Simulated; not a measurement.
# Al2O3 (R-3c): the host for defect calculations, part 3 of 3

Aim: the runs on the perfect crystal Al2O3 (R-3c) that a defect calculation needs first.

Plane-wave PAW DFT, PBEsol; relaxation of the host's cell and atoms (the session's first sound run).

So far. Step 3 (Dielectric tensors of the host): The principal values of the electronic dielectric tensor are 3.26, 3.30 and 3.30. The principal values of the static dielectric tensor are 9.72, 9.72 and 11.81.

## (7) Defect free supercell relaxed from displaced atoms

This step: plane-wave PAW DFT, PBEsol; relaxation of the defect-free supercell from random displacements, a test of the host's stability.

The input, pristine.rattled/input.yaml:

```yaml
crystal:
  lattice:
    - [4.7738674274, 2.7561936443, 8.6765380597]
    - [-4.7738674274, 2.7561936443, 8.6765380597]
    - [0.0, -5.5123872885, 8.6765380597]
  atoms:
    - { symbol: Al, position: [0.323960443, 0.323960443, 0.323960443] }
    - { symbol: Al, position: [0.426039557, 0.426039557, 0.426039557] }
    - { symbol: Al, position: [0.073960443, 0.073960443, 0.073960443] }
    - { symbol: Al, position: [0.176039557, 0.176039557, 0.176039557] }
    - { symbol: O, position: [0.2220701173, 0.0279298827, 0.375] }
    - { symbol: O, position: [0.4720701173, 0.125, 0.2779298827] }
    - { symbol: O, position: [0.0279298827, 0.375, 0.2220701173] }
    - { symbol: O, position: [0.375, 0.2220701173, 0.0279298827] }
    - { symbol: O, position: [0.125, 0.2779298827, 0.4720701173] }
    - { symbol: O, position: [0.2779298827, 0.4720701173, 0.125] }
    - { symbol: Al, position: [0.323960443, 0.323960443, 0.823960443] }
    - { symbol: Al, position: [0.426039557, 0.426039557, 0.926039557] }
    - { symbol: Al, position: [0.073960443, 0.073960443, 0.573960443] }
    - { symbol: Al, position: [0.176039557, 0.176039557, 0.676039557] }
    - { symbol: O, position: [0.2220701173, 0.0279298827, 0.875] }
    - { symbol: O, position: [0.4720701173, 0.125, 0.7779298827] }
    - { symbol: O, position: [0.0279298827, 0.375, 0.7220701173] }
    - { symbol: O, position: [0.375, 0.2220701173, 0.5279298827] }
    - { symbol: O, position: [0.125, 0.2779298827, 0.9720701173] }
    - { symbol: O, position: [0.2779298827, 0.4720701173, 0.625] }
    - { symbol: Al, position: [0.323960443, 0.823960443, 0.323960443] }
    - { symbol: Al, position: [0.426039557, 0.926039557, 0.426039557] }
    - { symbol: Al, position: [0.073960443, 0.573960443, 0.073960443] }
    - { symbol: Al, position: [0.176039557, 0.676039557, 0.176039557] }
    - { symbol: O, position: [0.2220701173, 0.5279298827, 0.375] }
    - { symbol: O, position: [0.4720701173, 0.625, 0.2779298827] }
    - { symbol: O, position: [0.0279298827, 0.875, 0.2220701173] }
    - { symbol: O, position: [0.375, 0.7220701173, 0.0279298827] }
    - { symbol: O, position: [0.125, 0.7779298827, 0.4720701173] }
    - { symbol: O, position: [0.2779298827, 0.9720701173, 0.125] }
    - { symbol: Al, position: [0.323960443, 0.823960443, 0.823960443] }
    - { symbol: Al, position: [0.426039557, 0.926039557, 0.926039557] }
    - { symbol: Al, position: [0.073960443, 0.573960443, 0.573960443] }
    - { symbol: Al, position: [0.176039557, 0.676039557, 0.676039557] }
    - { symbol: O, position: [0.2220701173, 0.5279298827, 0.875] }
    - { symbol: O, position: [0.4720701173, 0.625, 0.7779298827] }
    - { symbol: O, position: [0.0279298827, 0.875, 0.7220701173] }
    - { symbol: O, position: [0.375, 0.7220701173, 0.5279298827] }
    - { symbol: O, position: [0.125, 0.7779298827, 0.9720701173] }
    - { symbol: O, position: [0.2779298827, 0.9720701173, 0.625] }
    - { symbol: Al, position: [0.823960443, 0.323960443, 0.323960443] }
    - { symbol: Al, position: [0.926039557, 0.426039557, 0.426039557] }
    - { symbol: Al, position: [0.573960443, 0.073960443, 0.073960443] }
    - { symbol: Al, position: [0.676039557, 0.176039557, 0.176039557] }
    - { symbol: O, position: [0.7220701173, 0.0279298827, 0.375] }
    - { symbol: O, position: [0.9720701173, 0.125, 0.2779298827] }
    - { symbol: O, position: [0.5279298827, 0.375, 0.2220701173] }
    - { symbol: O, position: [0.875, 0.2220701173, 0.0279298827] }
    - { symbol: O, position: [0.625, 0.2779298827, 0.4720701173] }
    - { symbol: O, position: [0.7779298827, 0.4720701173, 0.125] }
    - { symbol: Al, position: [0.823960443, 0.323960443, 0.823960443] }
    - { symbol: Al, position: [0.926039557, 0.426039557, 0.926039557] }
    - { symbol: Al, position: [0.573960443, 0.073960443, 0.573960443] }
    - { symbol: Al, position: [0.676039557, 0.176039557, 0.676039557] }
    - { symbol: O, position: [0.7220701173, 0.0279298827, 0.875] }
    - { symbol: O, position: [0.9720701173, 0.125, 0.7779298827] }
    - { symbol: O, position: [0.5279298827, 0.375, 0.7220701173] }
    - { symbol: O, position: [0.875, 0.2220701173, 0.5279298827] }
    - { symbol: O, position: [0.625, 0.2779298827, 0.9720701173] }
    - { symbol: O, position: [0.7779298827, 0.4720701173, 0.625] }
    - { symbol: Al, position: [0.823960443, 0.823960443, 0.323960443] }
    - { symbol: Al, position: [0.926039557, 0.926039557, 0.426039557] }
    - { symbol: Al, position: [0.573960443, 0.573960443, 0.073960443] }
    - { symbol: Al, position: [0.676039557, 0.676039557, 0.176039557] }
    - { symbol: O, position: [0.7220701173, 0.5279298827, 0.375] }
    - { symbol: O, position: [0.9720701173, 0.625, 0.2779298827] }
    - { symbol: O, position: [0.5279298827, 0.875, 0.2220701173] }
    - { symbol: O, position: [0.875, 0.7220701173, 0.0279298827] }
    - { symbol: O, position: [0.625, 0.7779298827, 0.4720701173] }
    - { symbol: O, position: [0.7779298827, 0.9720701173, 0.125] }
    - { symbol: Al, position: [0.823960443, 0.823960443, 0.823960443] }
    - { symbol: Al, position: [0.926039557, 0.926039557, 0.926039557] }
    - { symbol: Al, position: [0.573960443, 0.573960443, 0.573960443] }
    - { symbol: Al, position: [0.676039557, 0.676039557, 0.676039557] }
    - { symbol: O, position: [0.7220701173, 0.5279298827, 0.875] }
    - { symbol: O, position: [0.9720701173, 0.625, 0.7779298827] }
    - { symbol: O, position: [0.5279298827, 0.875, 0.7220701173] }
    - { symbol: O, position: [0.875, 0.7220701173, 0.5279298827] }
    - { symbol: O, position: [0.625, 0.7779298827, 0.9720701173] }
    - { symbol: O, position: [0.7779298827, 0.9720701173, 0.625] }
basis:
  ecutwfc: 420
  xc_grid: 2
hamiltonian:
  xc: pbesol
kpoints:
  mp_grid: { grid: [1, 1, 1], shift: [0.25, 0.25, 0.25] }
scf:
  occupations: { method: fermi_dirac, width: 0.01 }
  max_iter: 80
output:
  forces: true
relax:
  f_tol: 0.01
  max_steps: 120
  random_displacement: { amplitude: 0.08, seed: 5219 }
checkpoint:
  write: "../pristine.rattled.run"
  compress: false
  write_wavefunctions: false
  write_every: 100000
```

Started as:

```
> dft run input.yaml --threads 8 --pin off --max-ram 22609MiB --backend cpu --events-out ev --progress --plain --runs-dir out
```

Numbers of over 12 decimals in the logs are rounded to 6 here.

What it wrote:

```text
[...]
Crystal: 80 atoms, lattice volume = 684.980 Å³
Basis set: ecut = 420 eV, 13367 PW (Γ), exchange–correlation on 144×144×144 points (8 copies of the dense FFT grid, shifted against one another)
Bands: 272, of which v1, the nominal top of the filled ones, is band 192 counted from 1 (191 counted from 0)
Symmetry: 1 space group operations
k-points: 1
[...]
SCF iter   1: F=—  HF=-43825.919466 eV  |F-HF|=—  |Δ(HF+E_count)|=         —  Δρ=1.56e-2  dr2=1.24e0  ethr=1.77e-3  ⟨swp⟩=6.0  Hψ=1207  notcnv=0  defer=70
[...]
SCF iter   6: F=-43825.536582 eV  HF=-43825.536583 eV  |F-HF|=3.93e-7  |Δ(HF+E_count)|=   9.59e-6  Δρ=1.84e-5  dr2=1.31e-6  ethr=6.51e-10  ⟨swp⟩=4.0  Hψ=804  notcnv=0
SCF 1 converged in 6 iterations: F = -43825.536582 eV  dr2 = 1.31e-6
[...]
relax step   1: F+E_penalty+E_count = -43825.53658242 eV  Δ(F+E_penalty+E_count) = +0.000e0 eV  max|allowed force component| = 3.380e0 eV/Å  Δτ_max = 0.0000 Å  (6 SCF iters, dr2 threshold 2.50e-6 eV, accepted)
[...]
relax step   2: F+E_penalty+E_count = -43828.52260399 eV  Δ(F+E_penalty+E_count) = -2.986e0 eV  max|allowed force component| = 1.831e0 eV/Å  Δτ_max = 0.0655 Å  (6 SCF iters, dr2 threshold 1.00e-4 eV, accepted)
relax step   3: F+E_penalty+E_count = -43830.46621011 eV  Δ(F+E_penalty+E_count) = -1.944e0 eV  max|allowed force component| = 4.403e-2 eV/Å  Δτ_max = 0.0863 Å  (6 SCF iters, dr2 threshold 1.00e-4 eV, accepted)
relax step   4: F+E_penalty+E_count = -43830.46621661 eV  Δ(F+E_penalty+E_count) = -6.501e-6 eV  max|allowed force component| = 4.389e-2 eV/Å  Δτ_max = 0.0000 Å  (4 SCF iters, accepted)
relax step   5: F+E_penalty+E_count = -43830.46726867 eV  Δ(F+E_penalty+E_count) = -1.052e-3 eV  max|allowed force component| = 9.068e-4 eV/Å  Δτ_max = 0.0031 Å  (5 SCF iters, dr2 threshold 1.20e-7 eV, accepted)
[...]
SCF iter   2: F=-43830.467269 eV  HF=-43830.467269 eV  |F-HF|=1.53e-10  |Δ(HF+E_count)|=   7.35e-5  Δρ=8.94e-7  dr2=5.02e-9  ethr=7.34e-12  ⟨swp⟩=3.0  Hψ=660  notcnv=0
SCF 6 converged in 2 iterations: F = -43830.467269 eV  dr2 = 5.02e-9
relax step   6: F+E_penalty+E_count = -43830.46726868 eV  Δ(F+E_penalty+E_count) = -1.080e-8 eV  max|allowed force component| = 9.078e-4 eV/Å  Δτ_max = 0.0000 Å  (2 SCF iters, accepted)
SCF converged after 2 iterations
Free energy (F): -43830.467269 eV
[...]
Internal energy: -43830.467269 eV  (E = F + TS)
E sigma→0 (E₀):  -43830.467269 eV
Fermi energy:    10.686558 eV
[...]
--- Forces (eV/Å), atoms counted from 1 ---
  atom   1  Al    -0.00072729     0.00008762    -0.00045347
  atom   2  Al     0.00009550     0.00029445    -0.00016560
  atom   3  Al    -0.00041519    -0.00057846     0.00001294
  atom   4  Al     0.00025232     0.00021855    -0.00012340
  atom   5  O      0.00002340     0.00010206     0.00015636
  atom   6  O     -0.00005379    -0.00017652    -0.00000678
  atom   7  O      0.00014248     0.00026764    -0.00003232
  atom   8  O      0.00007128    -0.00025691     0.00004129
  atom   9  O     -0.00000915     0.00010452     0.00041872
  atom  10  O      0.00037521     0.00006189     0.00024362
  atom  11  Al    -0.00040829     0.00041788     0.00018086
  atom  12  Al    -0.00010771     0.00013019    -0.00001750
  atom  13  Al    -0.00053966     0.00043458     0.00032941
  atom  14  Al     0.00003870    -0.00003590     0.00003782
  atom  15  O      0.00000163     0.00017367     0.00005265
  atom  16  O      0.00021569    -0.00016475    -0.00012086
  atom  17  O      0.00016132    -0.00019077    -0.00000625
  atom  18  O      0.00040542     0.00017454     0.00029891
  atom  19  O     -0.00003766    -0.00046769     0.00003739
  atom  20  O     -0.00027894     0.00022536     0.00016712
  atom  21  Al    -0.00017890    -0.00026515     0.00026205
  atom  22  Al     0.00040811     0.00075967     0.00009386
  atom  23  Al     0.00017768    -0.00009087     0.00019288
  atom  24  Al     0.00012618     0.00020171    -0.00011081
  atom  25  O     -0.00050442    -0.00014942     0.00000812
  atom  26  O     -0.00026124     0.00020845     0.00050303
  atom  27  O      0.00004246     0.00012691    -0.00023335
  atom  28  O      0.00001222     0.00025203    -0.00006950
  atom  29  O      0.00013004     0.00007658    -0.00002930
  atom  30  O      0.00022068     0.00014936     0.00023392
  atom  31  Al     0.00030937     0.00000636     0.00035030
  atom  32  Al    -0.00030263     0.00010065    -0.00001628
  atom  33  Al     0.00030202     0.00016682    -0.00090769
  atom  34  Al    -0.00017413    -0.00009802     0.00008819
  atom  35  O      0.00041366    -0.00027554     0.00022609
  atom  36  O      0.00013721     0.00009021    -0.00029868
  atom  37  O      0.00012962    -0.00032531     0.00018530
  atom  38  O     -0.00041278     0.00015914    -0.00000565
  atom  39  O      0.00014632     0.00001971    -0.00025958
  atom  40  O     -0.00027461     0.00040844     0.00005397
[...]
atom  69  O     -0.00014164     0.00018408     0.00003594
  atom  70  O      0.00005001     0.00014239    -0.00031881
  atom  71  Al    -0.00009529    -0.00006345     0.00008441
  atom  72  Al    -0.00013959    -0.00006081     0.00044573
  atom  73  Al    -0.00038404    -0.00048257    -0.00017859
  atom  74  Al     0.00001010     0.00026095    -0.00033468
  atom  75  O      0.00012145     0.00007392     0.00021595
  atom  76  O      0.00031219     0.00006350     0.00026974
  atom  77  O      0.00012722    -0.00039926    -0.00036992
  atom  78  O     -0.00010159    -0.00026884     0.00002114
  atom  79  O     -0.00017361    -0.00022265     0.00021924
  atom  80  O     -0.00005919     0.00016219     0.00001533
  max |Σ_I F_I| component: 5.68e-6 eV/Å
--- Relaxed structure (6 steps of the walk, 6 accepted, 0 SCFs on fresh bases) ---
  F+E_penalty+E_count = -43830.46726868 eV   max|allowed force component| = 9.078e-4 eV/Å
  atoms:
    - { symbol: Al, position: [0.323748, 0.324694, 0.324231] }
    - { symbol: Al, position: [0.425822, 0.426792, 0.426326] }
    - { symbol: Al, position: [0.073746, 0.074703, 0.074224] }
    - { symbol: Al, position: [0.175821, 0.176796, 0.176325] }
    - { symbol: O, position: [0.221811, 0.028713, 0.375278] }
    - { symbol: O, position: [0.471814, 0.125740, 0.278248] }
    - { symbol: O, position: [0.027750, 0.375753, 0.222306] }
    - { symbol: O, position: [0.374779, 0.222780, 0.028247] }
    - { symbol: O, position: [0.124788, 0.278711, 0.472302] }
    - { symbol: O, position: [0.277747, 0.472779, 0.125279] }
    - { symbol: Al, position: [0.323741, 0.324698, 0.824235] }
    - { symbol: Al, position: [0.425828, 0.426794, 0.926323] }
    - { symbol: Al, position: [0.073736, 0.074698, 0.574233] }
    - { symbol: Al, position: [0.175824, 0.176794, 0.676319] }
    - { symbol: O, position: [0.221813, 0.028717, 0.875274] }
    - { symbol: O, position: [0.471814, 0.125748, 0.778247] }
    - { symbol: O, position: [0.027751, 0.375752, 0.722301] }
    - { symbol: O, position: [0.374779, 0.222776, 0.528248] }
    - { symbol: O, position: [0.124786, 0.278719, 0.972301] }
    - { symbol: O, position: [0.277752, 0.472773, 0.625281] }
    - { symbol: Al, position: [0.323743, 0.824699, 0.324224] }
    - { symbol: Al, position: [0.425821, 0.926787, 0.426329] }
    - { symbol: Al, position: [0.073737, 0.574708, 0.074228] }
    - { symbol: Al, position: [0.175825, 0.676791, 0.176328] }
    - { symbol: O, position: [0.221816, 0.528713, 0.375279] }
    - { symbol: O, position: [0.471812, 0.625743, 0.278243] }
    - { symbol: O, position: [0.027755, 0.875750, 0.222309] }
    - { symbol: O, position: [0.374781, 0.722777, 0.028249] }
    - { symbol: O, position: [0.124786, 0.778717, 0.472306] }
    - { symbol: O, position: [0.277750, 0.972779, 0.125274] }
    - { symbol: Al, position: [0.323732, 0.824703, 0.824234] }
    - { symbol: Al, position: [0.425832, 0.926789, 0.926319] }
    - { symbol: Al, position: [0.073737, 0.574708, 0.574235] }
    - { symbol: Al, position: [0.175834, 0.676790, 0.676318] }
    - { symbol: O, position: [0.221811, 0.528723, 0.875273] }
    - { symbol: O, position: [0.471813, 0.625750, 0.778250] }
    - { symbol: O, position: [0.027752, 0.875748, 0.722302] }
    - { symbol: O, position: [0.374790, 0.722770, 0.528245] }
    - { symbol: O, position: [0.124777, 0.778722, 0.972310] }
    - { symbol: O, position: [0.277748, 0.972770, 0.625282] }
    - { symbol: Al, position: [0.823731, 0.324709, 0.324236] }
    - { symbol: Al, position: [0.925839, 0.426794, 0.426313] }
    - { symbol: Al, position: [0.573732, 0.074704, 0.074235] }
    - { symbol: Al, position: [0.675838, 0.176787, 0.176320] }
    - { symbol: O, position: [0.721814, 0.028724, 0.375277] }
    - { symbol: O, position: [0.971809, 0.125756, 0.278245] }
    - { symbol: O, position: [0.527755, 0.375740, 0.222304] }
    - { symbol: O, position: [0.874788, 0.222779, 0.028242] }
    - { symbol: O, position: [0.624777, 0.278722, 0.472308] }
    - { symbol: O, position: [0.777752, 0.472778, 0.125273] }
    - { symbol: Al, position: [0.823735, 0.324711, 0.824226] }
    - { symbol: Al, position: [0.925830, 0.426790, 0.926322] }
    - { symbol: Al, position: [0.573739, 0.074710, 0.574230] }
    - { symbol: Al, position: [0.675829, 0.176794, 0.676325] }
    - { symbol: O, position: [0.721813, 0.028719, 0.875279] }
    - { symbol: O, position: [0.971810, 0.125752, 0.778242] }
    - { symbol: O, position: [0.527755, 0.375747, 0.722309] }
    - { symbol: O, position: [0.874781, 0.222784, 0.528241] }
    - { symbol: O, position: [0.624783, 0.278714, 0.972309] }
    - { symbol: O, position: [0.777753, 0.472783, 0.625269] }
    - { symbol: Al, position: [0.823737, 0.824707, 0.324237] }
    - { symbol: Al, position: [0.925833, 0.926799, 0.426318] }
    - { symbol: Al, position: [0.573739, 0.574696, 0.074232] }
    - { symbol: Al, position: [0.675829, 0.676794, 0.176314] }
    - { symbol: O, position: [0.721809, 0.528721, 0.375271] }
    - { symbol: O, position: [0.971809, 0.625753, 0.278249] }
    - { symbol: O, position: [0.527751, 0.875746, 0.222301] }
    - { symbol: O, position: [0.874785, 0.722776, 0.028243] }
    - { symbol: O, position: [0.624781, 0.778720, 0.472308] }
    - { symbol: O, position: [0.777755, 0.972777, 0.125280] }
    - { symbol: Al, position: [0.823740, 0.824702, 0.824228] }
    - { symbol: Al, position: [0.925824, 0.926794, 0.926321] }
    - { symbol: Al, position: [0.573749, 0.574701, 0.574227] }
    - { symbol: Al, position: [0.675825, 0.676799, 0.676323] }
    - { symbol: O, position: [0.721810, 0.528717, 0.875275] }
    - { symbol: O, position: [0.971809, 0.625748, 0.778244] }
    - { symbol: O, position: [0.527754, 0.875754, 0.722304] }
    - { symbol: O, position: [0.874783, 0.722782, 0.528245] }
    - { symbol: O, position: [0.624787, 0.778715, 0.972301] }
    - { symbol: O, position: [0.777755, 0.972781, 0.625276] }
```

It took 24 s on 8 threads of Arm Neoverse V2, shared host; peak memory 1.3 GiB.

Relaxation path:

```csv
step,energy less that of the first step (eV),largest force component (eV/Å)
1,0.0000,3.3799
2,-2.9860,1.8312
3,-4.9296,0.0440
4,-4.9296,0.0439
5,-4.9307,0.0009
6,-4.9307,0.0009
```

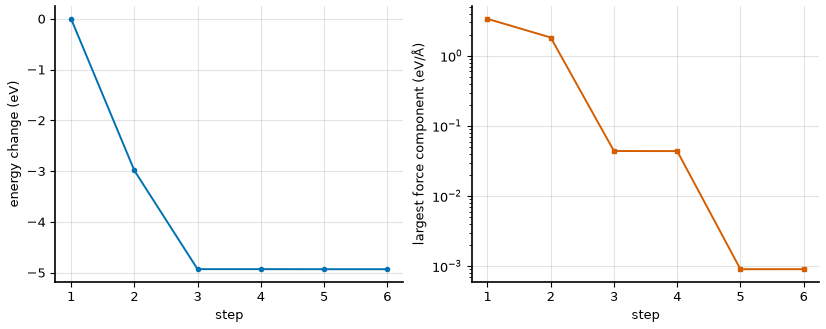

Energy and largest force along the relaxation.

The relaxation ends 62 meV an atom lower than the displaced start, with a largest force component of 9.1e-4 eV/Å.

## (8) What came out

```
primitive cell vectors, lengths                                      : 5.140, 5.140, 5.140 Å
electronic dielectric constant                                       : principal values (3.26, 3.30, 3.30)
static dielectric constant                                           : principal values (9.72, 9.72, 11.81)
gap on the k-mesh of the response run (PBEsol)                       : 6.03 eV
supercell relaxed in its symmetry less the displaced and relaxed one : 0.000 eV
energy an atom at one point at (¼, ¼, ¼) less that on the dense mesh : 0.004 eV
```

In words: Step 7: The energy fell by 4.931 eV from the randomly displaced start; the atoms end within 0.005 Å of the sites as typed, once the mean shift is taken out. The displaced cell ends within 0.01 eV of the symmetric one relaxed in its symmetry, so no lower structure shows in this supercell. The k-mesh can miss the band edges, so this gap is an upper bound at this level. All at zero temperature.

[Logs are printed without paths, hosts, clocks, repeated set-up lines and the standing remarks that a program may print on its own settings, such as how far it seeks lower states.]

[Hosts, paths, dates, database ids (printed as entryN), source tags and the programs' standing remarks are cut or masked in the printed files.]

[Runs of the host that timed out are not shown.]

[For some hosts the program warned that the k-mesh of the response run may be too coarse for force constants and the static dielectric constant; such warnings are not always shown.]
